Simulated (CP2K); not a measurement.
**UPBE/TZV2P-MOLOPT-PBE-GTH (core potential) run of NS (SMILES [N]=S)**

Aim: the vertical doublet–quartet gap of NS at UPBE/TZV2P-MOLOPT-PBE-GTH (core potential), from 2 runs. 

The calculation is run with CP2K 2026.2.

5 further runs of the same task are left out: 4 that didn't finish, 1 set aside as unsound or not needed.

**Experimental background.**

From NIST CCCBDB, for the gas: dipole moment 1.81 D.

How close the calculation comes is told below.

## Step 1: Starting point

The species is NS (2 atoms), meant as a doublet with charge 0. As SMILES, `[N]=S`. The shape is that of a PBE0-D4/def2-TZVP optimisation.

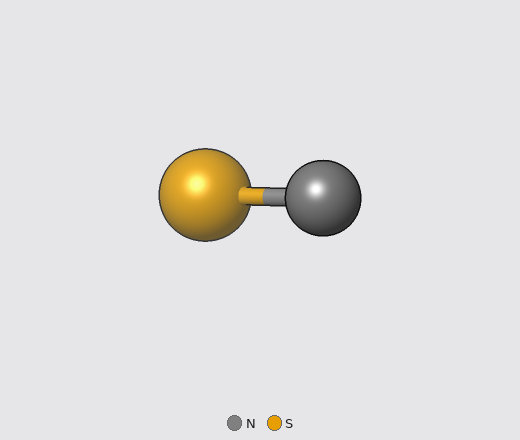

The structure, seen from a chosen angle (nitrogen grey, sulfur amber).

## Step 2: The energy at UPBE/TZV2P-MOLOPT-PBE-GTH (core potential)

mol.inp

```
&GLOBAL
 PROJECT_NAME mol
 RUN_TYPE ENERGY
 PRINT_LEVEL MEDIUM
&END GLOBAL

&FORCE_EVAL
 METHOD QUICKSTEP
 &DFT
  BASIS_SET_FILE_NAME BASIS_MOLOPT_UZH
  POTENTIAL_FILE_NAME POTENTIAL_UZH
  CHARGE 0
  MULTIPLICITY 2
  UKS T
  ! Quickstep
  &QS
   METHOD GPW
   EPS_DEFAULT 1.0E-10
  &END QS
  ! plane-wave cutoff in Ry
  &MGRID
   CUTOFF 400
   REL_CUTOFF 50
   NGRIDS 4
  &END MGRID
  &POISSON
   PERIODIC NONE
   POISSON_SOLVER MULTIPOLE
  &END POISSON
  &SCF
   SCF_GUESS ATOMIC
   EPS_SCF 1.0E-06
   MAX_SCF 50
   &OT ON
    MINIMIZER DIIS
    PRECONDITIONER FULL_ALL
   &END OT
   &OUTER_SCF
    EPS_SCF 1.0E-06
    MAX_SCF 10
   &END OUTER_SCF
  &END SCF
  ! exchange and correlation
  &XC
   &XC_FUNCTIONAL PBE
   &END XC_FUNCTIONAL
  &END XC
  ! extra output
  &PRINT
   &MOMENTS
    PERIODIC F
    REFERENCE COM
    MAX_MOMENT 1
   &END MOMENTS
   &MO_CUBES
    NLUMO 3
    NHOMO -1
    WRITE_CUBE F
   &END MO_CUBES
   &HIRSHFELD OFF
   &END HIRSHFELD
  &END PRINT
 &END DFT
 ! atoms, cell and kinds
 &SUBSYS
  &CELL
   ABC [angstrom] 7 7 8.5
   PERIODIC NONE
  &END CELL
  &COORD
   N      0.000000     0.000000    -0.011220
   S      0.000000     0.000000     1.474400
  &END COORD
  &TOPOLOGY
   &CENTER_COORDINATES
   &END CENTER_COORDINATES
  &END TOPOLOGY
  &KIND N
   BASIS_SET TZV2P-MOLOPT-PBE-GTH-q5
   POTENTIAL GTH-PBE-q5
  &END KIND
  &KIND S
   BASIS_SET TZV2P-MOLOPT-PBE-GTH-q6
   POTENTIAL GTH-PBE-q6
  &END KIND
 &END SUBSYS
&END FORCE_EVAL
```

The run is started by

```
$ OMP_NUM_THREADS=1 cp2k.psmp -i mol.inp -o mol.out
```

Output:

```text
CP2K| version string:                                       CP2K version 2026.2
[...]
 GLOBAL| Method name                                                        CP2K
[...]
 GLOBAL| Run type                                                         ENERGY
[...]
 DFT| Spin unrestricted (spin-polarized) Kohn-Sham calculation               UKS
 DFT| Multiplicity                                                             2
[...]
 DFT| Charge                                                                   0
[...]
 FUNCTIONAL| PBE:
 QS| Method:                                                                 GPW
[...]
 QS| Density cutoff [a.u.]:                                                200.0
[...]
 QS| Relative density cutoff [a.u.]:                                        25.0
[...]
                             - Atoms:                                          2
[...]
                             - Spherical basis functions:                     58
[...]
 Number of electrons:                                                          6
[...]
     1 OT DIIS     0.15E+00    0.7     0.08819129       -19.1133546889 -1.91E+01
[...]
    23 OT DIIS     0.15E+00    0.8     0.00000023       -20.0692368559 -4.24E-09
  *** SCF run converged in    23 steps ***
[...]
  Overlap energy of the core charge distribution:               0.00000032832443
  Self energy of the core charge distribution:                -49.02044663788196
  Core Hamiltonian energy:                                     12.42763828341628
  Hartree energy:                                              21.16862718428084
  Exchange-correlation energy:                                 -4.64505601406835
  Total energy:                                               -20.06923685592877
[...]
                     Mulliken Population Analysis
 #  Atom  Element  Kind  Atomic population (alpha,beta) Net charge  Spin moment
       1     N        1         2.861244     2.304230    -0.165474     0.557013
       2     S        2         3.138756     2.695770     0.165474     0.442987
 # Total charge and spin        6.000000     5.000000     0.000000     1.000000
[...]
  Dipole moment [Debye]
    X=  0.1862175E-06 Y= -0.4511947E-06 Z=  0.1835518E+01  Total=      1.8355182
[...]
 WARNING : did not converge in ot_eigensolver
 number of iterations          299  exceeded maximum
 current gradient / target gradient   3.0781879748638396E-004  /    1.0000000000000001E-005
[...]
 WARNING : did not converge in ot_eigensolver
 number of iterations          299  exceeded maximum
 current gradient / target gradient   3.0842019377345961E-003  /    1.0000000000000001E-005
[...]
 HOMO - LUMO gap [eV] :    4.531501
 ENERGY| Total FORCE_EVAL ( QS ) energy [hartree]            -20.069236855928768
[...]
```

Wall time 59 s (1 thread of Arm Neoverse V2, shared host); peak memory 0.54 GiB.

## Step 3: The quartet, same level

qs.inp

```
&GLOBAL
    PROJECT_NAME qs
    RUN_TYPE ENERGY
    PRINT_LEVEL MEDIUM
&END GLOBAL
&FORCE_EVAL
    METHOD Quickstep
    &DFT
        BASIS_SET_FILE_NAME BASIS_MOLOPT_UZH
        POTENTIAL_FILE_NAME POTENTIAL_UZH
        CHARGE 0
        MULTIPLICITY 4
        UNRESTRICTED_KOHN_SHAM T
        &QS
            METHOD GPW
            EPS_DEFAULT 1.0E-10
        &END QS
        # real-space grids
        &MGRID
            CUTOFF 400
            REL_CUTOFF 50
            NGRIDS 4
        &END MGRID
        &POISSON
            PERIODIC NONE
            POISSON_SOLVER MULTIPOLE
        &END POISSON
        &SCF
            SCF_GUESS ATOMIC
            EPS_SCF 1.0E-06
            MAX_SCF 40
            &OT ON
                MINIMIZER DIIS
                PRECONDITIONER FULL_ALL
            &END OT
            &OUTER_SCF
                EPS_SCF 1.0E-06
                MAX_SCF 8
            &END OUTER_SCF
        &END SCF
        # exchange and correlation
        &XC
            &XC_FUNCTIONAL PBE
            &END XC_FUNCTIONAL
        &END XC
        &PRINT
            &MOMENTS
                PERIODIC F
                REFERENCE COM
                MAX_MOMENT 1
            &END MOMENTS
            &MO_CUBES
                NLUMO 1
                NHOMO -1
                WRITE_CUBE F
            &END MO_CUBES
            &HIRSHFELD OFF
            &END HIRSHFELD
        &END PRINT
    &END DFT
    &SUBSYS
        # vacuum box
        &CELL
            ABC [angstrom] 7 7 8.5
            PERIODIC NONE
        &END CELL
        &COORD
            N      3.500000     3.500000     3.507190
            S      3.500000     3.500000     4.992810
        &END COORD
        &KIND N
            BASIS_SET TZV2P-MOLOPT-PBE-GTH-q5
            POTENTIAL GTH-PBE-q5
        &END KIND
        &KIND S
            BASIS_SET TZV2P-MOLOPT-PBE-GTH-q6
            POTENTIAL GTH-PBE-q6
        &END KIND
    &END SUBSYS
&END FORCE_EVAL
```

The run is started by

```
$ OMP_NUM_THREADS=1 cp2k.psmp -i qs.inp -o qs.out
```

Output:

```text
CP2K| version string:                                       CP2K version 2026.2
[...]
 GLOBAL| Method name                                                        CP2K
[...]
 GLOBAL| Run type                                                         ENERGY
[...]
 DFT| Spin unrestricted (spin-polarized) Kohn-Sham calculation               UKS
 DFT| Multiplicity                                                             4
[...]
 DFT| Charge                                                                   0
[...]
 FUNCTIONAL| PBE:
 QS| Method:                                                                 GPW
[...]
 QS| Density cutoff [a.u.]:                                                200.0
[...]
 QS| Relative density cutoff [a.u.]:                                        25.0
[...]
                             - Atoms:                                          2
[...]
                             - Spherical basis functions:                     58
[...]
 Number of electrons:                                                          7
[...]
     1 OT DIIS     0.15E+00    0.7     0.08360962       -19.0129759086 -1.90E+01
[...]
    13 OT DIIS     0.15E+00    0.8     0.00000086       -19.9374452600 -1.18E-09
  *** SCF run converged in    13 steps ***
[...]
  Overlap energy of the core charge distribution:               0.00000032832443
  Self energy of the core charge distribution:                -49.02044663788196
  Core Hamiltonian energy:                                     12.65984702788834
  Hartree energy:                                              21.12104612817016
  Exchange-correlation energy:                                 -4.69789210654974
  Total energy:                                               -19.93744526004877
[...]
                     Mulliken Population Analysis
 #  Atom  Element  Kind  Atomic population (alpha,beta) Net charge  Spin moment
       1     N        1         3.356672     1.668034    -0.024706     1.688637
       2     S        2         3.643328     2.331966     0.024706     1.311363
 # Total charge and spin        7.000000     4.000000    -0.000000     3.000000
[...]
  Dipole moment [Debye]
    X= -0.9233919E-04 Y= -0.1005263E-03 Z=  0.3800015E+00  Total=      0.3800015
[...]
 WARNING : did not converge in ot_eigensolver
 number of iterations          299  exceeded maximum
 current gradient / target gradient   4.5489059574374816E-005  /    1.0000000000000001E-005
[...]
 HOMO - LUMO gap [eV] :    0.764827
 ENERGY| Total FORCE_EVAL ( QS ) energy [hartree]            -19.937445260048772
[...]
```

Run time: 43 s. Hardware: 1 thread of Arm Neoverse V2, shared host; peak memory 0.54 GiB.

## Step 4: Results

Level: UPBE/TZV2P-MOLOPT-PBE-GTH (core potential).

| quantity | value |
| --- | --- |
| doublet: total energy | -20.06924 Eh |
| doublet: dipole moment | 1.84 D |
| doublet: HOMO energy (highest over α and β) | -4.84 eV |
| doublet: LUMO energy (lowest over α and β) | -4.56 eV |
| doublet: ⟨S²⟩ | 0.755 |
| quartet: total energy | -19.93745 Eh |
| quartet: dipole moment | 0.38 D |
| quartet: HOMO energy (highest over α and β) | -5.18 eV |
| quartet: ⟨S²⟩ | 3.762 |
| vertical energy of the quartet above the doublet | 3.586 eV |

At this shape the quartet lies 3.59 eV (83 kcal/mol) above the doublet. Experiment gives 1.81 D for the dipole moment (NIST CCCBDB), so the computed value is 0.03 D (1.4 %) too high.
